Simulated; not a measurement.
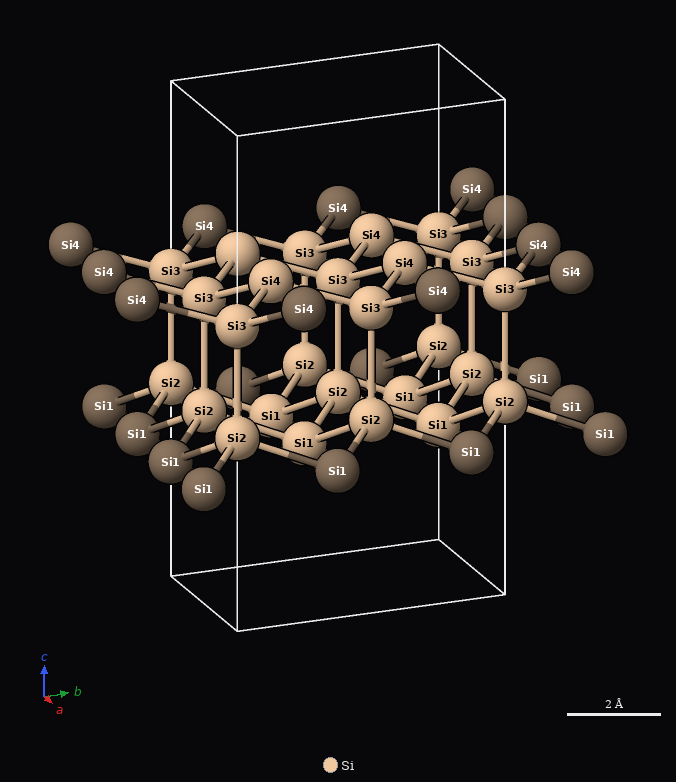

Figure 1. The input geometry (ball-and-stick view of the 2 × 2 repeat of the cell, with the vacuum cut short, seen slightly off an axis; neighbours outside the cell are drawn fainter; atoms are numbered from 1 in the order of the input). An atom can appear more than once, as a periodic image. Near neighbours in the periodic cell (some may lie outside the picture): Si has 3 Si at 2.31 to 2.35 Å; Si has 4 Si at 2.31 to 2.47 Å.

# Single-point calculation, with input and output: Si

System: Si (slab, 4 atoms in the cell).
Method: DFT PBEsol, scalar-relativistic, plane waves, PAW, PAW set soft_1, no spin polarisation.

The structure derives from an entry of the Crystallography Open Database. Figures and captions count atoms from 1; the log counts them from 0 in places.

### The input
```yaml
crystal:
  lattice:
    - [3.8416079092, 0.0, 0.0]
    - [-1.9208039546, 3.3269300407, 0.0]
    - [0.0, 0.0, 20.4999118087]
  atoms:
    - { symbol: Si, position: [0.3333333333, 0.6666666667, 0.1951227906] }
    - { symbol: Si, position: [0.0, 0.0, 0.2333749031] }
    - { symbol: Si, position: [0.0, 0.0, 0.3538070464] }
    - { symbol: Si, position: [0.6666666667, 0.3333333333, 0.3853632095] }
basis:
  ecutwfc: 420
kpoints:
  mp_grid: { grid: [9, 9, 1] }
hamiltonian:
  xc: pbesol
  pseudopotentials: { kind: paw, paw: { folder: soft_1 } }
scf:
  occupations: { method: gaussian, width: 0.05 }
output:
  forces: true
  eigenvalues: true
efield:
  axis: 3
  dipole_correction: true
  ramp_width: 0.04
```

Launch command:
```bash
dft run input.yaml --threads 1 --pin off --max-ram 3072MiB --backend cpu --events-out ev --progress --plain --runs-dir out
```

### The program's output
```
Warning: [file] the record states the generating functional pbe (its physics header spells it `PBE`), which answers neither for hamiltonian.xc's functional nor for the pbesol family's — results may be inconsistent (PPs are generated against a specific XC)
Engine: dft, aarch64-unknown-linux-gnu
Pseudopotentials: kind: paw
Pseudopotential: Si, paw, valence charge 4, recommended cutoff 420 eV (normal), [file]
Functional definition: PBEsol
  exchange = pbesol_x
  correlation = pbesol_c
Crystal: 4 atoms, lattice volume = 262.004 Å³
Basis set: ecut = 420 eV, 5109 PW (Γ), exchange–correlation on 54×54×288 points (8 copies of the dense FFT grid, shifted against one another)
Bands: 12, of which v1, the nominal top of the filled ones, is band 8 counted from 1 (7 counted from 0)
Symmetry: 6 space group operations
Space group: P3m1 (ITA 156), of the structure as read, at distance tolerance 6.4e-5 Å
k-points: 12 of 81 (time reversal used)
Non-local potential: Si, projectors of the file, l = 0: 2, l = 1: 2, l = 2: 1
PAW form: soft (Blöchl's): semilocal exchange-correlation on the pseudo side does not see the compensation charge
PAW frozen core: Si, regenerated for the run's functional, and the local potential with it (the file was generated under x = pbe(κ = 0.804, μ = 0.2195149727645171), c = pbe(β = 0.06672455060314922))
PAW one-centre angular grid: Si, 110 points (default); XC on 64 Gauss nodes
Initial density: superposition of atomic densities (neutral atoms: chi_scale 0, normalization atom)
Initial wavefunctions: pseudopotential atomic-orbital guess
Functional: x = pbesol(κ = 0.804, μ = 0.12345679012345678), c = pbesol(β = 0.046)
SCF iter   1: F=—  HF=-2484.317478 eV  |F-HF|=—  |Δ(HF+E_count)|=         —  Δρ=2.37e-2  dr2=1.94e0  ethr=3.10e-3  p=0.000 e·Å  D=6.74e-8 V/Å  ΔV_dip=-0.00 eV  dr2_dipole=2.17e-2  V_vac-E_F(+/−)=6.26/6.26 eV  ⟨swp⟩=10.1  Hψ=1453  notcnv=0
efield: sawtooth ramp at fractional position 0.7702 (placed from the atoms, in the widest stretch of the axis that holds none; the zero of the levels goes with the place), width 0.0400; the density the first Hamiltonian is built on has a dipole p = 0.000 e·Å; the dipole correction subtracts the counter field D = 6.74e-8 V/Å, which shifts the + side's vacuum level by -0.00 eV against the − side's; the planar-averaged density in the ramp window peaks in size at 1.4e-7 e/Å³
preconditioner: auto → LDOS  [insulator: Δε(μ)=0.281 eV  Ē_g=7.371 eV  σ=0.050 eV  W_gap=0.75  n_scr=10 (ndim 8)  ℏωp=9.2 eV  f_vac=0.571  D(μ)=1.88/eV (n_scr^D=6)  ε∞_Penn≈2.5  β→1.0]
SCF iter   2: F=—  HF=-2483.773183 eV  |F-HF|=—  |Δ(HF+E_count)|=   5.44e-1  Δρ=6.08e-3  dr2=1.46e-1  ethr=3.10e-3  p=0.019 e·Å  D=1.32e-2 V/Å  ΔV_dip=-0.27 eV  dr2_dipole=1.53e-2  V_vac-E_F(+/−)=4.96/5.23 eV  ⟨swp⟩=3.0  Hψ=435  notcnv=0
SCF iter   3: F=—  HF=-2483.760089 eV  |F-HF|=—  |Δ(HF+E_count)|=   1.31e-2  Δρ=1.62e-3  dr2=1.82e-2  ethr=9.16e-4  p=0.011 e·Å  D=7.73e-3 V/Å  ΔV_dip=-0.16 eV  dr2_dipole=5.47e-4  V_vac-E_F(+/−)=4.98/5.14 eV  ⟨swp⟩=2.7  Hψ=304  notcnv=0
SCF iter   4: F=—  HF=-2483.755441 eV  |F-HF|=—  |Δ(HF+E_count)|=   4.65e-3  Δρ=3.79e-4  dr2=2.22e-3  ethr=1.14e-4  p=0.011 e·Å  D=7.63e-3 V/Å  ΔV_dip=-0.16 eV  dr2_dipole=3.69e-6  V_vac-E_F(+/−)=4.93/5.08 eV  ⟨swp⟩=3.2  Hψ=323  notcnv=0
SCF iter   5: F=—  HF=-2483.755248 eV  |F-HF|=—  |Δ(HF+E_count)|=   1.93e-4  Δρ=1.50e-4  dr2=1.74e-4  ethr=1.39e-5  p=0.011 e·Å  D=7.38e-3 V/Å  ΔV_dip=-0.15 eV  dr2_dipole=3.36e-5  V_vac-E_F(+/−)=4.87/5.02 eV  ⟨swp⟩=2.0  Hψ=215  notcnv=0
SCF iter   6: F=—  HF=-2483.755282 eV  |F-HF|=—  |Δ(HF+E_count)|=   3.40e-5  Δρ=5.42e-5  dr2=1.49e-5  ethr=1.09e-6  p=0.010 e·Å  D=6.72e-3 V/Å  ΔV_dip=-0.14 eV  dr2_dipole=8.82e-7  V_vac-E_F(+/−)=4.85/4.99 eV  ⟨swp⟩=2.6  Hψ=238  notcnv=0
SCF iter   7: F=—  HF=-2483.755304 eV  |F-HF|=—  |Δ(HF+E_count)|=   2.22e-5  Δρ=1.72e-5  dr2=2.02e-6  ethr=9.34e-8  p=0.010 e·Å  D=6.56e-3 V/Å  ΔV_dip=-0.13 eV  dr2_dipole=1.63e-7  V_vac-E_F(+/−)=4.85/4.98 eV  ⟨swp⟩=2.5  Hψ=215  notcnv=0
SCF iter   8: F=-2483.755305 eV  HF=-2483.755305 eV  |F-HF|=1.55e-8  |Δ(HF+E_count)|=   3.91e-7  Δρ=4.55e-6  dr2=9.40e-8  ethr=6.25e-10  p=0.009 e·Å  D=6.45e-3 V/Å  ΔV_dip=-0.13 eV  dr2_dipole=6.33e-11  V_vac-E_F(+/−)=4.85/4.98 eV  ⟨swp⟩=6.8  Hψ=1036  notcnv=0
SCF 1 converged in 8 iterations: F = -2483.755305 eV  dr2 = 9.40e-8
  greatest PAW one-centre occupation: 0.659 electrons in one spin orbital (limit 2), on the Si atom at site 0 (counted from 0), in its partial waves of l = 0
```

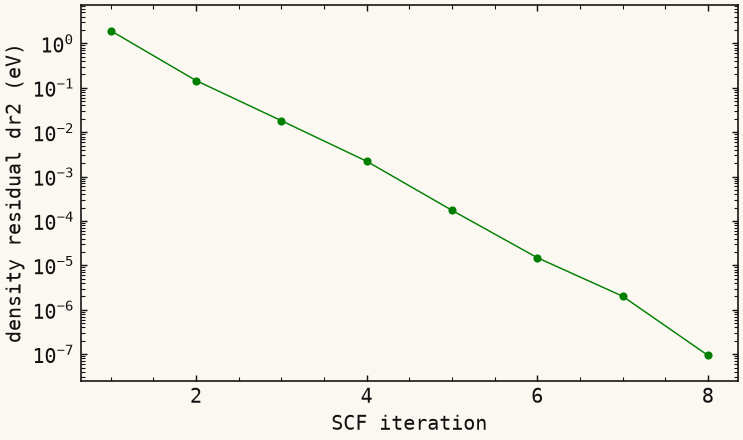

Figure 2. Convergence of the self-consistent field: density residual dr2 against the SCF iteration. The residual falls at every step.

```
SCF converged after 8 iterations
Free energy (F): -2483.755305 eV
Harris-Foulkes:  -2483.755305 eV  (|F-HF|=1.55e-8)
Internal energy: -2483.753042 eV  (E = F + TS)
E sigma→0 (E₀):  -2483.754173 eV
Entropy (-TS):   -0.002263 eV (-0.566 meV/atom)
Fermi energy:    -1.569492 eV
Dipole field:    D = 0.006446 V/Å  (p = 0.009333 e·Å, saw-weighted, corrected)
Work function:   Φ+ = 4.8487 eV   Φ− = 4.9808 eV
Levels:          The Fermi level and band energies are counted from a zero that moves with the ramp; work functions are not
--- Per-component energies (eV) ---
  E_band       = -98.738215
  E_kinetic    = 157.300973
  E_local      = -3198.606172  (includes V_loc(G=0)·N_el)
  E_nonlocal   = 91.719226
  E_hartree    = 1521.806731
  E_xc         = -220.747460
  E_vxc        = -187.200525  (∫ρ·V_xc dr)
  E_paw        = -1990.153376  (= ΣΔE_a)
  E_vpaw       = -5.558663  (= ΣTr[D̂ρ^β])
  E_aug_tail   = 0.000158  (compensation charges beyond the density's cutoff)
  E_efield     = 0.000030  (sawtooth field / dipole correction)
  E_vefield    = -0.003479  (∫n·V_field dr)
  E_ewald      = 1154.800606
  E_core_change = 0.126243  (= ΣΔE_core)
  E_smearing   = -0.002263  (= −TS)
  E_closure    = 0.000000  (closes the sum)
  Σ components = -2483.755305   (vs F -2483.755305, Δ=0.00e0)
--- Forces (eV/Å), atoms counted from 1 ---
  atom   1  Si     0.00000000     0.00000000     0.60644705
  atom   2  Si    -0.00000000    -0.00000000    -0.60925666
  atom   3  Si    -0.00000000     0.00000000     0.00226974
  atom   4  Si     0.00000000    -0.00000000     0.00041588
  max |Σ_I F_I| component: 1.24e-4 eV/Å
--- Band table (eV; the first three rows and the last of 12) ---
  k-point 0: bands = ["-12.8328", "-11.6460", "-6.5175", "-2.9713", "-2.4143", "-2.4143", "-1.6779", "-1.6779", "-0.2842", "0.8340", "1.3078", "1.7179"]
  k-point 1: bands = ["-12.6884", "-11.5011", "-6.4502", "-3.4564", "-3.0156", "-2.7013", "-2.5170", "-1.9013", "-0.1420", "1.1352", "1.4639", "2.1247"]
  k-point 2: bands = ["-12.2619", "-11.0733", "-6.4756", "-4.9362", "-4.3588", "-3.2320", "-2.3965", "-2.3720", "-0.5473", "0.6872", "1.1556", "3.0240"]
  k-point 11: bands = ["-9.9691", "-9.0316", "-8.6477", "-8.1859", "-5.7118", "-5.3041", "-3.7316", "-1.6261", "-1.5790", "1.6784", "2.3907", "2.4322"]
```

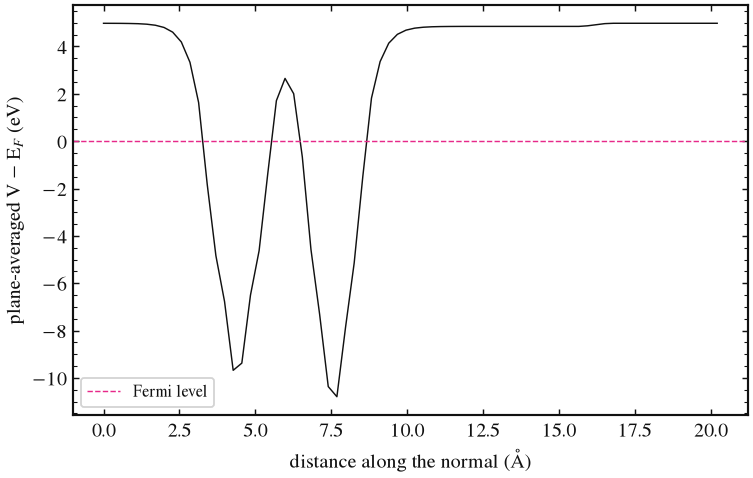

Figure 3. Plane average of the electrostatic potential energy of an electron across the cell, from the Fermi level. The vacuum level lies 4.85 eV above the Fermi level on the upper side and 4.98 eV on the lower.

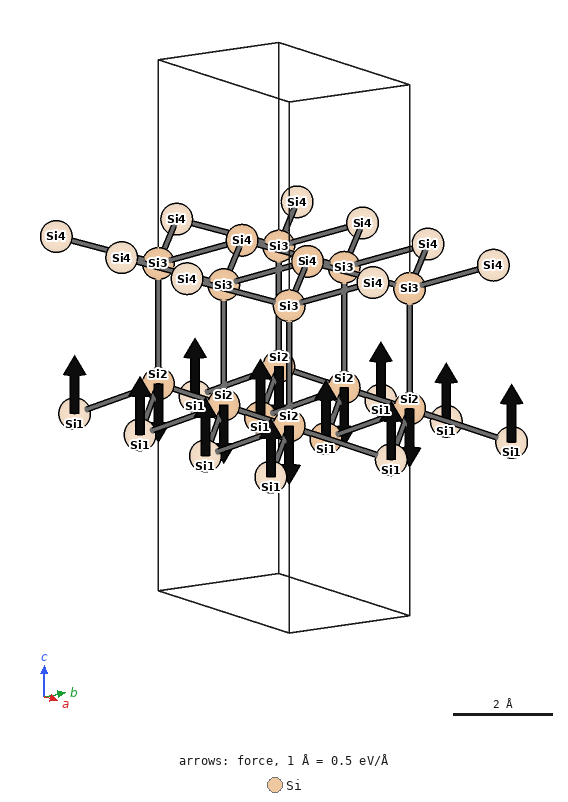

Figure 4. Forces on the atoms as black arrows (ball-and-stick view of the 2 × 1 repeat of the cell, with the vacuum cut short, seen slightly off an axis; neighbours outside the cell are drawn fainter; atoms are numbered from 1 in the order of the input); the smallest are left out. The largest act on Si1, Si2 (0.61 eV/Å). The geometry is not a stationary point of this energy.

### Key numbers

| quantity | value |
| --- | --- |
| outcome | converged |
| electrons treated | 16 |
| free energy | −2483.7553 eV |
| work function, top face | 4.85 eV |
| work function, bottom face | 4.98 eV |
| Fermi energy | −1.569 eV |
| gap on the k-point mesh | 0.02 eV by band count, under the smearing |
| work function (upper face) | 4.85 eV |
| largest force (length of the vector) | 0.609 eV/Å |
| hardware | 1 thread of Arm Neoverse V2, 24 GiB of memory available, shared host |
| wall time | 3.3 s |
| peak memory | 0.34 GiB |

The program warns: the PAW datasets were made with another functional.
